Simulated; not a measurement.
# SiHCl2 (quartet): relaxing a cheap start

Where does this start of SiHCl2 (quartet) end when it is relaxed?

Computed with an electronic-structure code, Gaussian basis. Level: UKS PBE0/def2-TZVP.

**1. The starting structure**

4 atoms, charge 0, spin multiplicity 4.

Atoms are counted from 1 here; the program's logs count them from 0.

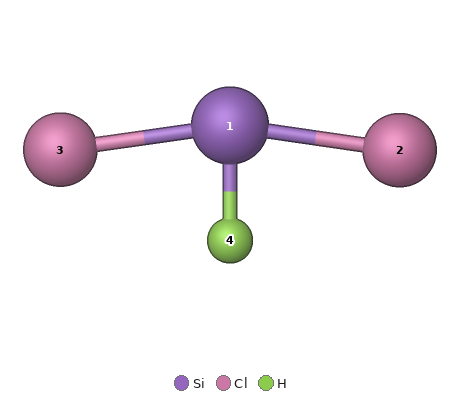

Start geometry, drawn with silicon purple, chlorine pink, hydrogen green; atoms are numbered from 1 in the order of the file.

The start was built by rule and, where that kept it together, relaxed with GFN2-xTB. Sticks and bond lists go by distance. 

**2. The run**

in.yaml reads:

```yaml
crystal:
  periodic: [false, false, false]
  atoms:
    - {symbol: Si, position_ang: [0.116489, 0.206433, -0.039085]}
    - {symbol: Cl, position_ang: [1.884873, -1.143736, 0.051808]}
    - {symbol: Cl, position_ang: [-1.959810, 1.010938, -0.026665]}
    - {symbol: H, position_ang: [-0.610061, -1.081105, 0.204689]}
basis:
  gaussian: {orbitals: def2-TZVP}
magnetization: {spin_polarized: true, initial_magnetization: 3}
hamiltonian: {xc: pbe0}
relax: {f_tol: 0.004, max_steps: 80}
```

Command:

```console
$ dft run in.yaml --threads 1 --pin off --events-out ev --progress --plain --max-ram 2176MiB
```

The program printed:

```text
Functional definition: PBE0
  name "PBE0"
  cite "Adamo & Barone, J. Chem. Phys. 110, 6158 (1999) doi:10.1063/1.478522"
  cite "Perdew, Burke & Ernzerhof, Phys. Rev. Lett. 77, 3865 (1996) doi:10.1103/PhysRevLett.77.3865"
  parent pbe
  parameter a = 0.25
  parameter kappa = 0.804
  parameter beta = 0.06672455060314922
  exchange = (1 - a)*pbe_x(kappa = kappa, mu = beta*pi^2/3) + a*exact_x
  correlation = pbe_c(beta = beta)
848 factors; their error is unknown
mean field evaluation 1: about -32924.7627 eV, gradient 7.4e0 eV
mean field evaluation 2: about -32924.9429 eV, gradient 8.1e0 eV
mean field evaluation 4: about -32925.3655 eV, gradient 9.4e-1 eV
mean field evaluation 8: about -32925.3730 eV, gradient 4.3e-2 eV
mean field evaluation 16: about -32925.4819 eV, gradient 4.2e-4 eV
mean field -32925.48190297 eV, -1209.9891422409 hartree, gradient 7.7e-5 eV, S^2 3.758642; 0 other end points of the search recorded, 0 dependent functions left out
the calculation of the forces begins
reference -32925.48192958 eV, -1209.9891432188 hartree; 26, 23 occupied and 91, 94 virtual orbitals, 848 factors
relax step   1: F+E_penalty+E_count = -32925.48190297 eV  Δ(F+E_penalty+E_count) = +0.000e0 eV  max|allowed force component| = 1.092e0 eV/Å  Δτ_max = 0.0000 Å  (35 SCF iters, accepted)
these checks for a lower state are left out or cut short: starts, cluster_reference, orbital_swaps, neighbouring_geometries, increment
848 factors; their error is unknown
mean field -32925.59722258 eV, -1209.9933801586 hartree, gradient 1.1e-5 eV, S^2 3.758262; 0 other end points of the search recorded, 0 dependent functions left out
the calculation of the forces begins
reference -32925.59724937 eV, -1209.9933811428 hartree; 26, 23 occupied and 91, 94 virtual orbitals, 848 factors
relax step   2: F+E_penalty+E_count = -32925.59722258 eV  Δ(F+E_penalty+E_count) = -1.153e-1 eV  max|allowed force component| = 5.452e-1 eV/Å  Δτ_max = 0.0691 Å  (37 SCF iters, accepted)
these checks for a lower state are left out or cut short: starts, cluster_reference, orbital_swaps, neighbouring_geometries, increment
848 factors; their error is unknown
mean field evaluation 32: about -32925.6452 eV, gradient 5.9e-4 eV
mean field -32925.64518906 eV, -1209.9951428942 hartree, gradient 7.4e-6 eV, S^2 3.757775; 0 other end points of the search recorded, 0 dependent functions left out
the calculation of the forces begins
reference -32925.64521609 eV, -1209.9951438874 hartree; 26, 23 occupied and 91, 94 virtual orbitals, 848 factors
relax step   3: F+E_penalty+E_count = -32925.64518906 eV  Δ(F+E_penalty+E_count) = -4.797e-2 eV  max|allowed force component| = 1.578e-1 eV/Å  Δτ_max = 0.0786 Å  (36 SCF iters, accepted)
these checks for a lower state are left out or cut short: starts, cluster_reference, orbital_swaps, neighbouring_geometries, increment
848 factors; their error is unknown
mean field -32925.64771415 eV, -1209.9952356894 hartree, gradient 3.6e-5 eV, S^2 3.758028; 0 other end points of the search recorded, 0 dependent functions left out
the calculation of the forces begins
reference -32925.64774121 eV, -1209.9952366839 hartree; 26, 23 occupied and 91, 94 virtual orbitals, 848 factors
relax step   4: F+E_penalty+E_count = -32925.64771415 eV  Δ(F+E_penalty+E_count) = -2.525e-3 eV  max|allowed force component| = 4.839e-2 eV/Å  Δτ_max = 0.0170 Å  (33 SCF iters, accepted)
these checks for a lower state are left out or cut short: starts, cluster_reference, orbital_swaps, neighbouring_geometries, increment
848 factors; their error is unknown
mean field -32925.64799769 eV, -1209.9952461092 hartree, gradient 1.7e-5 eV, S^2 3.757964; 0 other end points of the search recorded, 0 dependent functions left out
the calculation of the forces begins
reference -32925.64802473 eV, -1209.9952471032 hartree; 26, 23 occupied and 91, 94 virtual orbitals, 848 factors
relax step   5: F+E_penalty+E_count = -32925.64799769 eV  Δ(F+E_penalty+E_count) = -2.835e-4 eV  max|allowed force component| = 1.422e-3 eV/Å  Δτ_max = 0.0051 Å  (29 SCF iters, accepted)
848 factors; their error is unknown
mean field evaluation 64: about -32925.6480 eV, gradient 4.8e-4 eV
mean field -32925.64799769 eV, -1209.9952461092 hartree, gradient 1.7e-5 eV, S^2 3.757964; 1 other end points of the search recorded, 0 dependent functions left out
the calculation of the forces begins
reference -32925.64802473 eV, -1209.9952471032 hartree; 26, 23 occupied and 91, 94 virtual orbitals, 848 factors
Total energy: -32925.64802473 eV, -1209.9952471032 hartree
Atom 0 at     0.176676     0.313091    -0.059279 Å, force    -0.000498    -0.000883     0.000167 eV/Å
Atom 1 at     1.752028    -1.136475     0.059349 Å, force    -0.000662     0.001258    -0.000149 eV/Å
Atom 2 at    -1.884575     0.901585    -0.014877 Å, force     0.001422     0.000090    -0.000106 eV/Å
Atom 3 at    -0.612637    -1.085670     0.205553 Å, force    -0.000262    -0.000464     0.000088 eV/Å
Dipole moment:    -0.011357    -0.020126     0.003811 e Å
```

Run time: 19 s. Hardware: 1 thread of AMD EPYC 9R14, shared host; peak memory 0.29 GiB.

Energy and force along the way:

```
step  energy from step 1 (eV)  largest force component (eV/Å)
   1                   0.0000                          1.0916
   2                  -0.1153                          0.5452
   3                  -0.1633                          0.1578
   4                  -0.1658                          0.0484
   5                  -0.1661                          0.0014
```

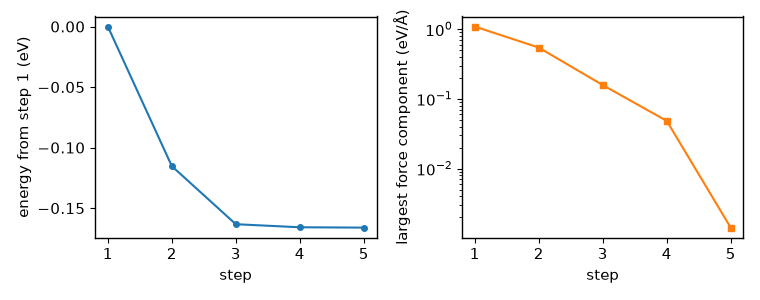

Energy and force, step by step.

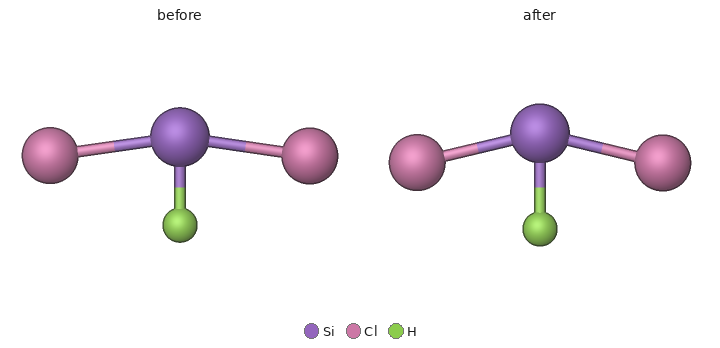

The geometry before (left) and after (right).

Bond lengths before and after, largest changes first:

```
   bond  before (Å)  after (Å)  change (Å)
 Si1–H4       1.498      1.628      +0.129
Si1–Cl3       2.227      2.144      -0.083
Si1–Cl2       2.227      2.144      -0.083
```

Mulliken charges at the end point, from the report:

```
atom  value (e)
 Si1       0.10
 Cl2      -0.13
 Cl3      -0.13
  H4       0.17
```

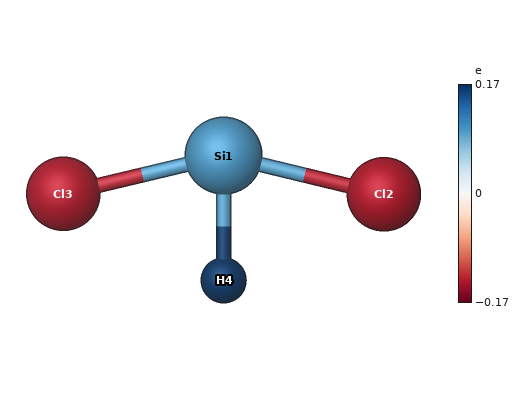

Mulliken charges at the end point, from the report, as colours on the atoms.

At the end: Bond lengths: Si1–Cl2 2.144 Å, Si1–Cl3 2.144 Å, Si1–H4 1.628 Å. Angles: Cl2–Si1–Cl3 153.0°, Cl2–Si1–H4 76.5°, Cl3–Si1–H4 76.5°.

**3. What came out**

| quantity | value |
| --- | --- |
| steps | 5 |
| energy gained | 0.166 eV |
| shift from the start (rms) | 0.113 Å |
| total energy | -32925.6480 eV |
| dipole moment | 0.11 D |
| ⟨S²⟩ | 3.758 |

The bonds of the start are those of the end. Si1–H4 went from 1.498 to 1.628 Å. No vibrations were run, so this is a stationary point, not a proven minimum, and this spin need not be the ground state's.
